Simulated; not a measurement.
## Run report: Mn3Al, single-point calculation

The run: single-point calculation of Mn3Al (Fm-3m, 4 atoms in the cell). Method and program: DFT PBE without spin polarisation, scalar-relativistic, plane waves, PAW, no spin polarisation.

The structure derives from a Materials Project entry. Figures and captions count atoms from 1; the log counts them from 0 in places.

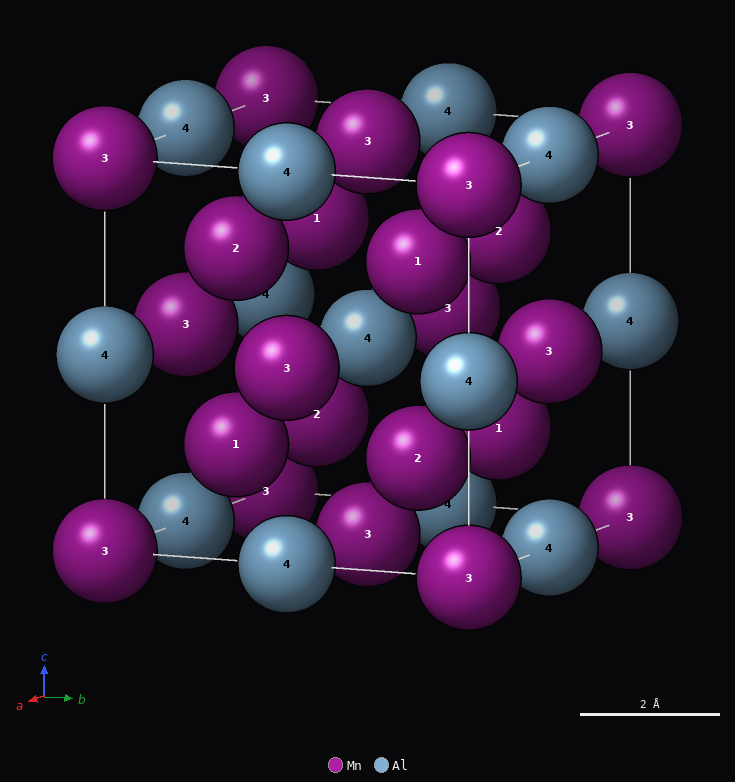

**Figure 1.** The structure (spheres-only view of the cell 4 times as large as that of the calculation, set on its symmetry axes, seen slightly off an axis; atoms are numbered from 1 in the order of the input).

**Input**
```yaml
crystal:
  lattice:
    - [0.0, 2.8710931641, 2.8710931641]
    - [2.8710931641, 0.0, 2.8710931641]
    - [2.8710931641, 2.8710931641, 0.0]
  atoms:
    - { symbol: Mn, position: [0.75, 0.75, 0.75] }
    - { symbol: Mn, position: [0.25, 0.25, 0.25] }
    - { symbol: Mn, position: [0.0, 0.0, 0.0] }
    - { symbol: Al, position: [0.5, 0.5, 0.5] }
basis:
  ecutwfc: 420
  ecutrho_ratio: 4
kpoints:
  mp_grid: { grid: [12, 12, 12] }
hamiltonian:
  xc: pbe
scf:
  occupations: { method: gaussian, width: 0.05 }
output:
  forces: true
  stress: true
  eigenvalues: true
```

Command:
```bash
dft run input.yaml --threads 1 --pin off --max-ram 2560MiB --backend cpu --events-out ev --progress --plain --runs-dir out
```

**The program's output**
```
Engine: dft, x86_64-unknown-linux-gnu
Pseudopotentials: kind: paw
Pseudopotential: Mn, paw, valence charge 15, recommended cutoff 420 eV (normal), Mn.paw
Pseudopotential: Al, paw, valence charge 3, recommended cutoff 420 eV (normal), Al.paw
Functional definition: PBE
  parameter kappa = 0.804
  parameter beta = 0.06672455060314922
  exchange = pbe_x(kappa = kappa, mu = beta*pi^2/3)
  correlation = pbe_c(beta = beta)
Crystal: 4 atoms, lattice volume = 47.334 Å³
Basis set: ecut = 420 eV, 941 PW (Γ), exchange–correlation on 60×60×60 points (8 copies of the dense FFT grid, shifted against one another)
Bands: 29, of which v1, the nominal top of the filled ones, is band 24 counted from 1 (23 counted from 0)
Symmetry: 48 space group operations
Space group: Fm-3m (ITA 225), of the structure as read, at distance tolerance 3.6e-5 Å
k-points: 72 of 1728
Non-local potential: Mn, projectors of the file, l = 0: 3, l = 1: 2, l = 2: 3, l = 3: 1
Non-local potential: Al, projectors of the file, l = 0: 2, l = 1: 2, l = 2: 1
PAW form: soft (Blöchl's): semilocal exchange-correlation on the pseudo side does not see the compensation charge
PAW one-centre angular grid: Mn, 590 points (default); XC on 64 Gauss nodes
PAW one-centre angular grid: Al, 110 points (default); XC on 64 Gauss nodes
Initial density: superposition of atomic densities (neutral atoms: chi_scale 0, normalization atom), corrected by the library's trained network
Initial wavefunctions: pseudopotential atomic-orbital guess
Functional: x = pbe(κ = 0.804, μ = 0.2195149727645171), c = pbe(β = 0.06672455060314922)
SCF iter   1: F=—  HF=-12234.112245 eV  |F-HF|=—  |Δ(HF+E_count)|=         —  Δρ=1.59e-2  dr2=1.13e-1  ethr=1.77e-3  ⟨swp⟩=5.2  Hψ=7251  notcnv=0
preconditioner: auto → Kerker (q_TF=auto, 2.735 Å⁻¹)  [metal: Δε(μ)=0.001 eV  Ē_g=3.326 eV  σ=0.050 eV  W_gap=0.01  n_scr=14 (ndim 8)  ℏωp=26.4 eV  f_vac=0.000  D(μ)=8.64/eV (n_scr^D=168)]
SCF iter   2: F=—  HF=-12234.109524 eV  |F-HF|=—  |Δ(HF+E_count)|=   2.72e-3  Δρ=7.59e-3  dr2=2.74e-2  ethr=2.35e-4  ⟨swp⟩=2.0  Hψ=2949  notcnv=0  defer=24
SCF iter   3: F=—  HF=-12234.108854 eV  |F-HF|=—  |Δ(HF+E_count)|=   6.70e-4  Δρ=8.69e-4  dr2=3.59e-4  ethr=5.70e-5  ⟨swp⟩=2.0  Hψ=2366  notcnv=0  defer=24
SCF iter   4: F=—  HF=-12234.108809 eV  |F-HF|=—  |Δ(HF+E_count)|=   4.56e-5  Δρ=3.53e-4  dr2=3.20e-5  ethr=7.49e-7  ⟨swp⟩=2.0  Hψ=3620  notcnv=0  defer=24
SCF iter   5: F=—  HF=-12234.108809 eV  |F-HF|=—  |Δ(HF+E_count)|=   9.03e-8  Δρ=8.00e-5  dr2=1.92e-6  ethr=6.66e-8  ⟨swp⟩=2.0  Hψ=3041  notcnv=0  defer=24
SCF iter   6: F=-12234.108809 eV  HF=-12234.108809 eV  |F-HF|=2.64e-8  |Δ(HF+E_count)|=   3.69e-8  Δρ=1.52e-5  dr2=7.89e-8  ethr=2.08e-10  ⟨swp⟩=4.6  Hψ=8406  notcnv=0
SCF 1 converged in 6 iterations: F = -12234.108809 eV  dr2 = 7.89e-8
  greatest PAW one-centre occupation: 1.000 electrons in one spin orbital (limit 2), on the Mn atom at site 2 (counted from 0), in its partial waves of l = 0
```

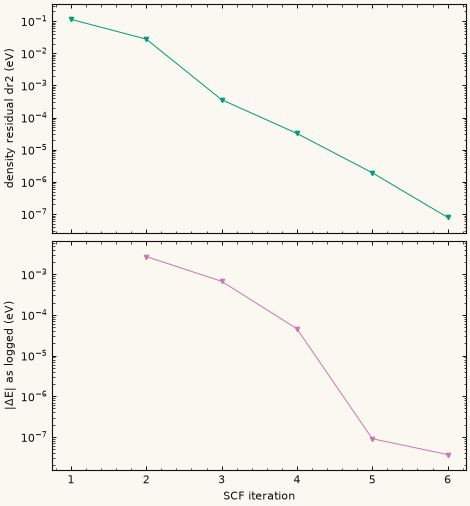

**Figure 2.** Convergence of the self-consistent field: density residual dr2 and size of the energy change against the SCF iteration. The residual falls at every step.

```
SCF converged after 6 iterations
Free energy (F): -12234.108809 eV
Harris-Foulkes:  -12234.108809 eV  (|F-HF|=2.64e-8)
Internal energy: -12234.097783 eV  (E = F + TS)
E sigma→0 (E₀):  -12234.103296 eV
Entropy (-TS):   -0.011026 eV (-2.757 meV/atom)
Fermi energy:    16.403276 eV
--- Per-component energies (eV) ---
  E_band       = -611.233711
  E_kinetic    = 947.352332
  E_local      = -5884.295336  (includes V_loc(G=0)·N_el)
  E_nonlocal   = 722.735987
  E_hartree    = 2481.483779
  E_xc         = -386.113895
  E_vxc        = -472.686057  (∫ρ·V_xc dr)
  E_paw        = -4359.360571  (= ΣΔE_a)
  E_vpaw       = -887.315153  (= ΣTr[D̂ρ^β])
  E_aug_tail   = -0.000031  (compensation charges beyond the density's cutoff)
  E_ewald      = -5755.900049
  E_smearing   = -0.011026  (= −TS)
  E_closure    = 0.000000  (closes the sum)
  Σ components = -12234.108809   (vs F -12234.108809, Δ=0.00e0)
--- Forces (eV/Å), atoms counted from 1 ---
  atom   1  Mn     0.00000000    -0.00000000     0.00000000
  atom   2  Mn     0.00000000     0.00000000    -0.00000000
  atom   3  Mn    -0.00000000     0.00000000     0.00000000
  atom   4  Al    -0.00000000    -0.00000000     0.00000000
  max |Σ_I F_I| component: 2.78e-17 eV/Å
--- Stress (GPa, compression-positive) ---
       -8.136692      -0.000000      -0.000000
        0.000000      -8.136692       0.000000
        0.000000      -0.000000      -8.136692
  P = ⅓ Tr σ = -8.1367 GPa (-81.367 kbar)
--- Band table (eV; the first three rows and the last of 72) ---
  k-point 0: bands = ["-63.2475", "-62.5432", "-62.5254", "-32.0021", "-32.0021", "-32.0021", "-31.3497", "-31.3497", "-31.3497", "-31.2439", "-31.2439", "-31.2439", "6.9728", "13.0045", "13.0045", "13.3718", "13.3718", "13.3718", "14.3614", "14.3614", "14.3614", "16.8328", "16.8328", "16.8328", "16.8581", "16.8581", "17.4517", "17.4517", "22.7348"]
  k-point 1: bands = ["-63.2471", "-62.5432", "-62.5258", "-32.0030", "-32.0030", "-32.0023", "-31.3476", "-31.3476", "-31.3454", "-31.2483", "-31.2451", "-31.2451", "7.0742", "12.9679", "12.9679", "13.3018", "13.4798", "13.4798", "14.3428", "14.3540", "14.3540", "16.7192", "16.7564", "16.7564", "16.8504", "16.8504", "17.4516", "17.4516", "21.7068"]
  k-point 2: bands = ["-63.2462", "-62.5429", "-62.5270", "-32.0056", "-32.0056", "-32.0028", "-31.3418", "-31.3418", "-31.3339", "-31.2604", "-31.2484", "-31.2484", "7.3740", "12.9329", "12.9329", "13.1025", "13.7112", "13.7112", "14.2427", "14.3432", "14.3432", "16.4683", "16.5523", "16.5523", "16.8374", "16.8374", "17.4283", "17.4283", "20.4036"]
  k-point 71: bands = ["-63.2407", "-62.5377", "-62.5377", "-32.0345", "-32.0047", "-32.0047", "-31.3641", "-31.3044", "-31.2820", "-31.2820", "-31.2594", "-31.2593", "10.4359", "12.0005", "12.0005", "12.8627", "13.9240", "14.3918", "14.4825", "14.4825", "15.2727", "15.2727", "15.9098", "16.2017", "16.4187", "16.7462", "16.8975", "16.8975", "17.6870"]
```

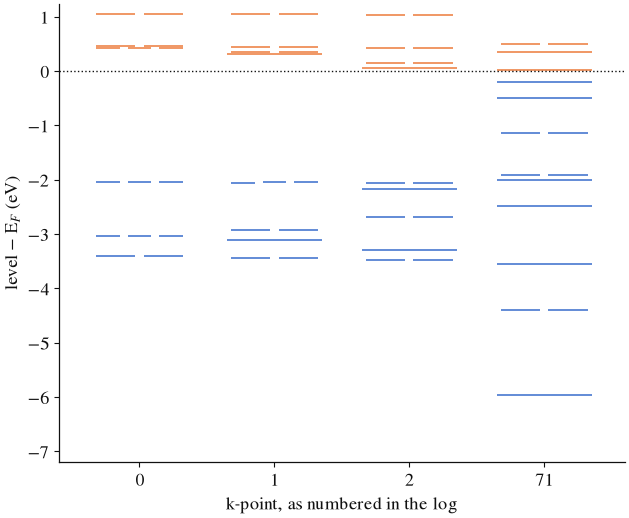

**Figure 3.** Kohn–Sham levels near the Fermi level (dotted) at the few k-points that the log prints; levels within 0.02 eV of each other stand side by side. The system is metallic on the full mesh.

**Key numbers**

```tsv
quantity	value
outcome	converged
space group (tolerance 0.01 Å)	Fm-3m (225)
electrons treated	48
free energy	−12234.1088 eV
Fermi energy	16.403 eV
gap on the k-point mesh	none (metallic)
pressure	−8.14 GPa
largest force (length of the vector)	under 0.001 eV/Å
hardware	1 thread of AMD EPYC (Zen 5), 32 GiB of memory available, shared host
wall time	1.5 s
peak memory	0.42 GiB
```

**Notes**

The run has no spin polarisation, so a magnetic state may lie lower. The cell is under a tension of 8.1 GPa at this level, so it is not at its equilibrium volume.
